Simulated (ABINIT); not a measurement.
# Optical response of CsBr

Wanted: where CsBr starts to absorb, how strongly, and its refractive index. The cell comes from an older database entry, whose edges can differ from later determinations, mostly by under a per cent.

Program: ABINIT 10.8.3. Level of theory: DFT, PBE, plane waves with norm-conserving potentials (PseudoDojo), scalar-relativistic, independent-particle linear optical response without local fields. Results are calculated unless marked as measured.

The database entry behind the starting cell differs from later determinations by our own check (0.1 to 0.3 % short, probably kX units), so it need not match the best structure at ambient conditions.

### Step 1. The structure

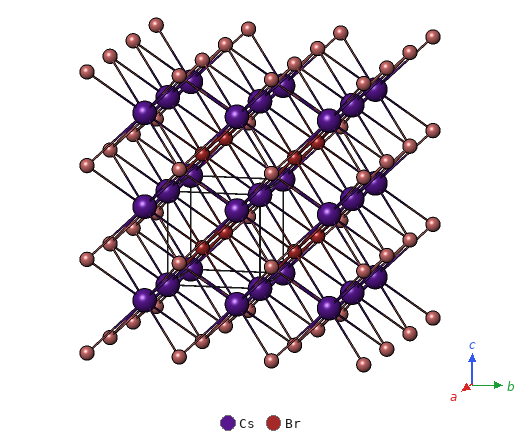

Start, viewed slightly off an axis; caesium purple, bromine red. 2×2×2 cells are drawn. Some periodic images of atoms are drawn too.

### Step 2. Ground state, bands and velocity matrix elements

First the ground state: is it a metal or has it a gap?

This step: DFT, PBE, plane waves with norm-conserving potentials (PseudoDojo), scalar-relativistic, ground state, bands at fixed density and velocity matrix elements (ABINIT 10.8.3).

run.abi

```
# ground state, bands on a dense mesh, and the derivatives d/dk of the wave functions
ndtset 3

ngkpt1 5 5 5
shiftk1 0.0 0.0 0.0
tolvrs1 1.0d-12
nband1 12
prtden1 1

iscf2 -2
getden2 1
ngkpt2 8 8 8
shiftk2 0.0 0.0 0.0
kptopt2 1
nband2 43
nbdbuf2 4
tolwfr2 1.0d-14

optdriver3 8
wfk_task3 "wfk_ddk"
prtevk3 1
getwfk3 2
getden3 1
iscf3 -2
ngkpt3 8 8 8
shiftk3 0.0 0.0 0.0
kptopt3 1
nband3 43

nshiftk 1
occopt 3
tsmear 0.001837
ecut 35.0
nstep 80
iomode 3
chksymbreak 0
chkprim 0
chksymtnons 0
acell 3*1.0 Angstrom
rprim
  4.286000000000 0.000000000000 0.000000000000
  0.000000000000 4.286000000000 0.000000000000
  0.000000000000 0.000000000000 4.286000000000
natom 2
ntypat 2
znucl 55 35
typat 1 2
xred
  0.000000000000 0.000000000000 0.000000000000
  0.500000000000 0.500000000000 0.500000000000
pseudos "Cs.upf, Br.upf"
```

Launch:

```console
> mpirun -n 4 abinit run.abi
```

Numbers of over 12 decimals in the logs are rounded to 6 here.

The program printed:

```text
DATASET    1 : space group Pm -3 m (#221); Bravais cP (primitive cubic)
 DATASET    2 : space group Pm -3 m (#221); Bravais cP (primitive cubic)
 DATASET    3 : space group Pm -3 m (#221); Bravais cP (primitive cubic)
            ngfft          45      45      45
                         0.06400    0.19200    0.19200    0.06400
                         0.04688    0.04688    0.02344    0.02344    0.04688    0.02344
                         0.02344    0.02344    0.00586    0.01563    0.04688    0.04688
                         0.02344    0.04688    0.09375    0.04688    0.04688    0.04688
                         0.01172    0.01563    0.04688    0.02344    0.04688    0.04688
                         0.01172    0.01563    0.02344    0.01172    0.00195
                         0.04688    0.04688    0.02344    0.02344    0.04688    0.02344
                         0.02344    0.02344    0.00586    0.01563    0.04688    0.04688
                         0.02344    0.04688    0.09375    0.04688    0.04688    0.04688
                         0.01172    0.01563    0.04688    0.02344    0.04688    0.04688
                         0.01172    0.01563    0.02344    0.01172    0.00195
== DATASET  1 ==================================================================
 Real(R)+Recip(G) space primitive vectors, cartesian coordinates (Bohr,Bohr^-1):
 R(1)=  8.0993662  0.0000000  0.0000000  G(1)=  0.1234665  0.0000000  0.0000000
 R(2)=  0.0000000  8.0993662  0.0000000  G(2)=  0.0000000  0.1234665  0.0000000
 R(3)=  0.0000000  0.0000000  8.0993662  G(3)=  0.0000000  0.0000000  0.1234665
 Unit cell volume ucvol=  5.3131625E+02 bohr^3
 Angles (23,13,12)=  9.00000000E+01  9.00000000E+01  9.00000000E+01 degrees
 getcut: wavevector=  0.0000  0.0000  0.0000  ngfft=  45  45  45
     iter   Etot(hartree)      deltaE(h)  residm     vres2
 ETOT  1  -39.219270640557    -3.922E+01 3.016E-02 1.391E+02
 ETOT  2  -39.238923564396    -1.965E-02 7.122E-03 3.466E+00
 ETOT  3  -39.239224628184    -3.011E-04 1.223E-03 8.075E-01
 ETOT  4  -39.239268161745    -4.353E-05 4.418E-03 1.357E-02
 ETOT  5  -39.239269175151    -1.013E-06 5.608E-04 4.085E-04
 ETOT  6  -39.239269237371    -6.222E-08 8.494E-04 1.152E-05
 ETOT  7  -39.239269242220    -4.849E-09 3.089E-04 2.303E-07
 ETOT  8  -39.239269242694    -4.741E-10 3.591E-04 2.648E-08
 ETOT  9  -39.239269242743    -4.975E-11 1.108E-04 1.847E-09
 ETOT 10  -39.239269242749    -5.592E-12 1.151E-04 2.154E-10
 ETOT 11  -39.239269242750    -1.243E-12 3.457E-05 8.011E-12
 ETOT 12  -39.239269242750     4.547E-13 3.428E-05 1.717E-13
 At SCF step   12       vres2   =  1.72E-13 < tolvrs=  1.00E-12 =>converged.
 Cartesian components of stress tensor (hartree/bohr^3)
  sigma(1 1)= -3.48831599E-05  sigma(3 2)=  0.00000000E+00
  sigma(2 2)= -3.48831599E-05  sigma(3 1)=  0.00000000E+00
  sigma(3 3)= -3.48831599E-05  sigma(2 1)=  0.00000000E+00
 Mean square residual over all n,k,spin=   48.727E-08; max=  34.283E-06
 Fermi (or HOMO) energy (hartree) =   0.14820   Average Vxc (hartree)=  -0.30060
 Eigenvalues (hartree) for nkpt=  10  k points:
 kpt#   1, nband= 12, wtk=  0.00800, kpt=  0.0000  0.0000  0.0000 (reduced coord)
  -0.67625   -0.40435   -0.18346   -0.18346   -0.18346    0.05015    0.05015    0.05015
   0.21653    0.23133    0.23133    0.38628
   2.00000    2.00000    2.00000    2.00000    2.00000    2.00000    2.00000    2.00000
   0.00000    0.00000    0.00000    0.00000
kinetic             :  9.59188555552718E+00
hartree             :  4.41337532643792E+00
xc                  : -1.21209534745863E+01
Ewald energy        : -2.90079862032438E+01
psp_core            :  1.03788208320150E+00
local_psp           : -1.85942004981935E+01
non_local_psp       :  5.44072796810723E+00
internal            : -3.92392692427497E+01
'-kT*entropy'       :  1.25262822077192E-15
total_energy        : -3.92392692427497E+01
total_energy_eV     : -1.06775491137451E+03
 Cartesian components of stress tensor (hartree/bohr^3)
  sigma(1 1)= -3.48831599E-05  sigma(3 2)=  0.00000000E+00
  sigma(2 2)= -3.48831599E-05  sigma(3 1)=  0.00000000E+00
  sigma(3 3)= -3.48831599E-05  sigma(2 1)=  0.00000000E+00
-Cartesian components of stress tensor (GPa)         [Pressure=  1.0263E+00 GPa]
== DATASET  2 ==================================================================
 Real(R)+Recip(G) space primitive vectors, cartesian coordinates (Bohr,Bohr^-1):
 R(1)=  8.0993662  0.0000000  0.0000000  G(1)=  0.1234665  0.0000000  0.0000000
 R(2)=  0.0000000  8.0993662  0.0000000  G(2)=  0.0000000  0.1234665  0.0000000
 R(3)=  0.0000000  0.0000000  8.0993662  G(3)=  0.0000000  0.0000000  0.1234665
 Unit cell volume ucvol=  5.3131625E+02 bohr^3
 Angles (23,13,12)=  9.00000000E+01  9.00000000E+01  9.00000000E+01 degrees
 getcut: wavevector=  0.0000  0.0000  0.0000  ngfft=  45  45  45
 Mean square residual over all n,k,spin=   61.041E-16; max=  99.901E-16
 Eigenvalues (hartree) for nkpt=  35  k points:
 kpt#   1, nband= 43, wtk=  0.00195, kpt=  0.0000  0.0000  0.0000 (reduced coord)
  -0.67625   -0.40435   -0.18346   -0.18346   -0.18346    0.05015    0.05015    0.05015
   0.21653    0.23133    0.23133    0.38628    0.38628    0.38628    0.49577    0.49577
   0.52648    0.52648    0.52648    0.55577    0.55577    0.55577    0.61067    0.64031
   0.64031    0.64031    0.70789    0.70789    0.70789    0.76588    0.78410    0.78410
   0.78410    0.92843    0.92843    0.94312    1.03935    1.03935    1.03935    1.05241
== DATASET  3 ==================================================================
            ngfft          45      45      45
                         0.06400    0.19200    0.19200    0.06400
                         0.04688    0.04688    0.02344    0.02344    0.04688    0.02344
                         0.02344    0.02344    0.00586    0.01563    0.04688    0.04688
                         0.02344    0.04688    0.09375    0.04688    0.04688    0.04688
                         0.01172    0.01563    0.04688    0.02344    0.04688    0.04688
                         0.01172    0.01563    0.02344    0.01172    0.00195
                         0.04688    0.04688    0.02344    0.02344    0.04688    0.02344
                         0.02344    0.02344    0.00586    0.01563    0.04688    0.04688
                         0.02344    0.04688    0.09375    0.04688    0.04688    0.04688
                         0.01172    0.01563    0.04688    0.02344    0.04688    0.04688
                         0.01172    0.01563    0.02344    0.01172    0.00195
[shortened to cell, iterations, levels, energies and stress; the echo of variables, forces, comments, warnings and credits are left out]
```

Run time: 80 s. Hardware: 4 MPI ranks of Intel Xeon Platinum 8375C at 2.90GHz (Ice Lake), shared host; peak memory 0.13 GiB.

This step gave:

```
total energy           : -39.24 Ha
gap on the k-mesh      : 4.527 eV
direct gap on the mesh : 4.527 eV
```

There is a gap, 4.53 eV on this mesh (points off the mesh can give less), so no carriers' term is needed.

### Step 3. Optical response

The spectrum is a sum over vertical transitions between filled and empty bands at the fixed density, so many empty bands are needed.

This step: DFT, PBE, plane waves with norm-conserving potentials (PseudoDojo), scalar-relativistic, independent-particle linear optical response without local fields (ABINIT 10.8.3).

optic.abi

```
&FILES
 ddkfile_1 = 'runo_DS3_1_EVK.nc',
 ddkfile_2 = 'runo_DS3_2_EVK.nc',
 ddkfile_3 = 'runo_DS3_3_EVK.nc',
 wfkfile = 'runo_DS2_WFK.nc'
/
&PARAMETERS
 broadening = 0.001837,
 domega = 0.0020212,
 maxomega = 0.80849,
 scissor = 0.0,
 tolerance = 0.002,
 nband_sum = 39
/
&COMPUTATIONS
 num_lin_comp = 1,
 lin_comp = 11,
 num_nonlin_comp = 0,
 num_linel_comp = 0,
 num_nonlin2_comp = 0
/
```

Launch:

```console
> optic optic.abi
```

The program printed:

```text

 OPTIC has originally been developed by
 S. Sharma, J. K. Dewhurst and C. Ambrosch-Draxl, Phys. Rev. B 67, 165332 (2003), and
 S. Sharma and C. Ambrosch-Draxl, Physica Scripta T 109 (2004).

 rprimd(bohr)      =   8.09937   0.00000   0.00000
                       0.00000   8.09937   0.00000
                       0.00000   0.00000   8.09937
 natom             =       2
 nkpt,mband        =      35      43
 ecut              =  35.00000 Ha
 newocc: new Fermi energy is       0.123909 , with nelect=     16.000000, Number of bisection calls: 4
 Fermi level: 3.3717  (eV)

 fermie            =   0.12391 Ha   3.37174 eV
 Scissor shift     =   0.00000 Ha
 Tolerance on closeness to singularities     =   0.00200 Ha
 Smearing factor      =   0.00184 Ha
 Will use the antiresonant approximation (meaning that the antiresonant terms are neglected)
 Will not perform the bands decomposition
 linear coeffs to be calculated :
 11
 non-linear coeffs to be calculated :

 electronic part of electro-optic coeffs to be calculated :

 non-linear coeffs (V2) to be calculated :

 linear optic matrix elements will be printed :0
 optic : Call pmat2cart
 No scissor shift to be applied. Returning to main optic routine.
 optic : Call linopt
  linopt            1           1
 calculated the component:           1           1   of dielectric function
  with broadening:         (0.000000,1.83700000000000009E-003)
 and scissors shift:   0.000000
 energy window:   46.683737      eV   1.715596      Ha
 optic : Call nlinopt
 optic : Call linelop
 optic : Call nonlinopt

================================================================================

 Calculation completed.
-
program: optic
version: 10.8.3
start_datetime:
end_datetime:
overall_cpu_time:           0.1
overall_wall_time:           0.1
mpi_procs: 1
omp_threads: 1
...
```

Elapsed: 0.75 s, on 1 thread; peak memory 0.05 GiB.

This step gave:

| Item | Value |
| --- | --- |
| electronic dielectric constant ε∞, mean over x, y and z (by symmetry where fewer were run) | 3.371 |

The Im ε, E ∥ x has structure finer than the step of the table below, so its rows give means over 1 eV, whole bins alone (the curve runs from 0.0550 to 21.9 eV). Peaks (eV: height): 6.3: 6.25, 6.4: 6.39, 6.7: 7.08, 7.1: 4.45, 8.4: 5.39, 12.1: 5.26, 12.5: 6.45.

Sum at mesh points, not converged in k; values under the direct gap are tails of Lorentzian lines. The Im ε, E ∥ x by photon energy; means over each step:

```
photon energy (eV)  Im ε, E ∥ x
                 1      0.00367
                 2      0.00844
                 3       0.0168
                 4       0.0574
                 5        0.710
                 6         3.63
                 7         4.05
                 8         4.16
                 9         2.64
                10         1.20
                11         1.17
                12         3.91
                13         3.44
                14         3.03
                15         2.92
                16         1.46
                17        0.944
                18        0.931
                19        0.731
                20        0.432
                21        0.385
```

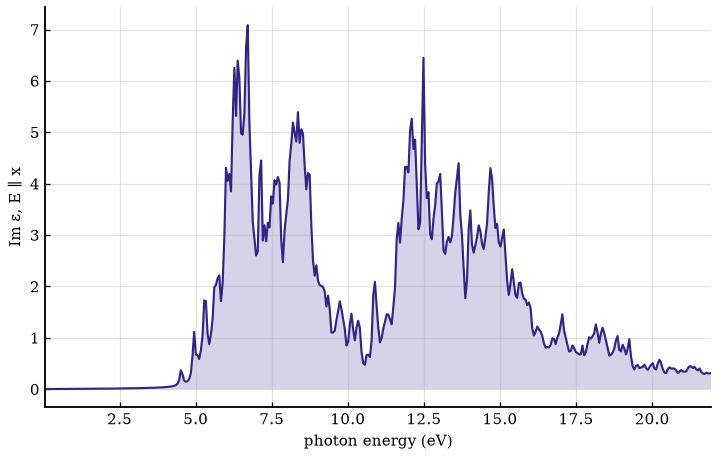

Im ε, E ∥ x against photon energy.

The reflectivity at normal incidence, E ∥ x has structure finer than the step of the table below, so its rows give means over 1 eV, whole bins alone (the curve runs from 0.0550 to 21.9 eV). Peaks (eV: height): 15.2: 43.4, 15.5: 39.1, 16.1: 49.3, 16.4: 45.4, 17.3: 39.7, 18.6: 35.8, 19.4: 49.9.

Sum at mesh points, not converged in k. Table of reflectivity at normal incidence, E ∥ x by photon energy; means over each step:

```
photon energy (eV)  reflectivity at normal incidence, E ∥ x (%)
                 1                                         8.85
                 2                                         9.31
                 3                                         10.2
                 4                                         12.2
                 5                                         16.0
                 6                                         23.2
                 7                                         20.6
                 8                                         21.4
                 9                                         22.9
                10                                         6.19
                11                                         8.08
                12                                         20.8
                13                                         22.6
                14                                         23.4
                15                                         33.4
                16                                         40.3
                17                                         31.6
                18                                         22.7
                19                                         31.9
                20                                         29.2
                21                                         20.7
```

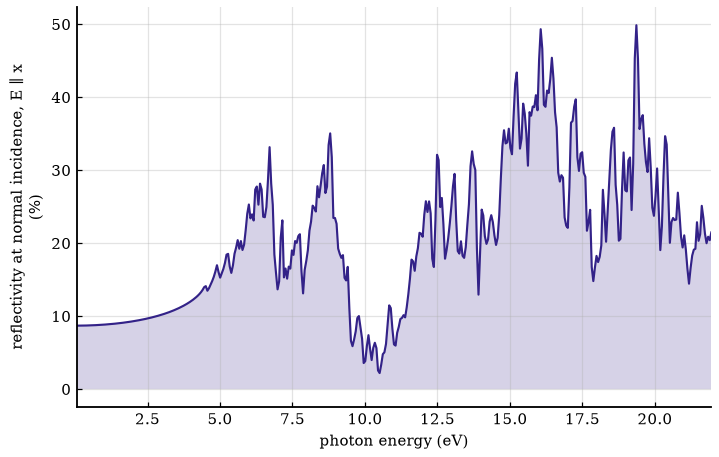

Reflectivity at normal incidence, E ∥ x against photon energy.

The loss function −Im 1/ε at q → 0, E ∥ x has structure finer than the step of the table below, so its rows give means over 1 eV, whole bins alone (the curve runs from 0.0550 to 21.9 eV). Peaks (eV: height): 17.7: 1.45, 18.6: 1.32, 19.9: 2.42, 20.1: 2.60, 20.5: 3.19, 20.8: 3.18, 21.7: 3.28.

Sum at mesh points, not converged in k; values under the direct gap are tails of Lorentzian lines. Table of loss function −Im 1/ε at q → 0, E ∥ x by energy loss; means over each step:

```
energy loss (eV)  loss function −Im 1/ε at q → 0, E ∥ x
               1                                 3.1e-4
               2                                 6.7e-4
               3                                0.00117
               4                                0.00288
               5                                 0.0229
               6                                 0.0668
               7                                  0.181
               8                                  0.180
               9                                  0.431
              10                                  0.420
              11                                  0.137
              12                                  0.157
              13                                  0.286
              14                                  0.332
              15                                  0.304
              16                                  0.453
              17                                  0.849
              18                                   1.05
              19                                   1.10
              20                                   2.11
              21                                   2.56
```

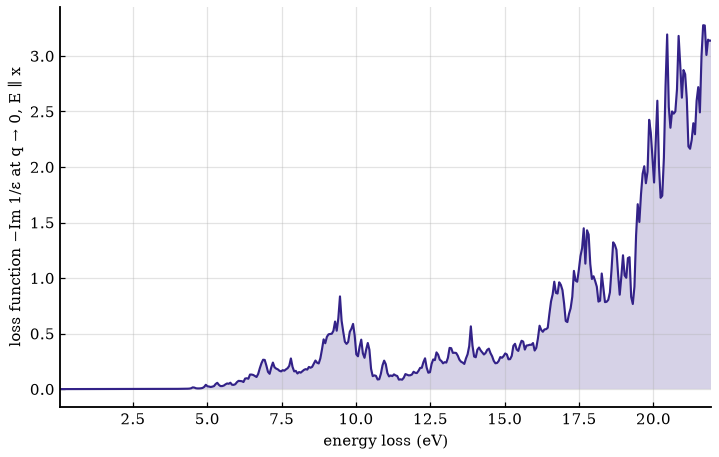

Loss function −Im 1/ε at q → 0, E ∥ x, plotted against energy loss.

At chosen wavelengths:

```
wavelength (nm)     n      k  R (%)      1/α
           1064  1.85  0.001    8.9    73 µm
            800  1.86  0.002    9.0    40 µm
            633  1.88  0.002    9.3    23 µm
            450  1.92  0.004    9.9  10.0 µm
            405  1.94  0.004   10.3   7.4 µm
            365  1.98  0.006   10.8   5.3 µm
            248  2.27  0.157   15.3   125 nm
```

Below the direct gap, k and the depth come from the tails of the Lorentzian lines, not from transitions.

Rows near the edge hang on the gap, which this functional as a rule makes too small, and phonon-assisted absorption is left out.

### Step 4. Outcome

```yaml
electronic_dielectric_constant_eps_infinity_mean_over_x_y_and_z_by_symmetry_where_fewer_were_run_independent_particles: 3.37
```

At this level (PBE, independent particles) CsBr has ε∞ = 3.37 and n = 1.84 at 1550 nm. On the mesh the gap is 4.53 eV and the least direct gap 4.53 eV. Excitons and phonon-assisted transitions are missing, and so are local fields; PBE gaps are as a rule too small, which pulls the onset down and ε∞ up. Spin-orbit coupling is left out although heavy atoms are present. The sum runs over mesh points 0.18 Å⁻¹ apart with no interpolation, so peaks are partly noise of the mesh and static values carry its error. Besides steps told in other documents, this task had 1 run with a known fault of program or setting; those not told in a step above aren't shown.

[Logs are printed without paths, hosts, clocks, repeated set-up lines and the standing remarks that a program may print on its own settings, such as how far it seeks lower states.]

[Hosts, paths, dates, database ids (printed as entryN), source tags and the programs' standing remarks are cut or masked in the printed files.]
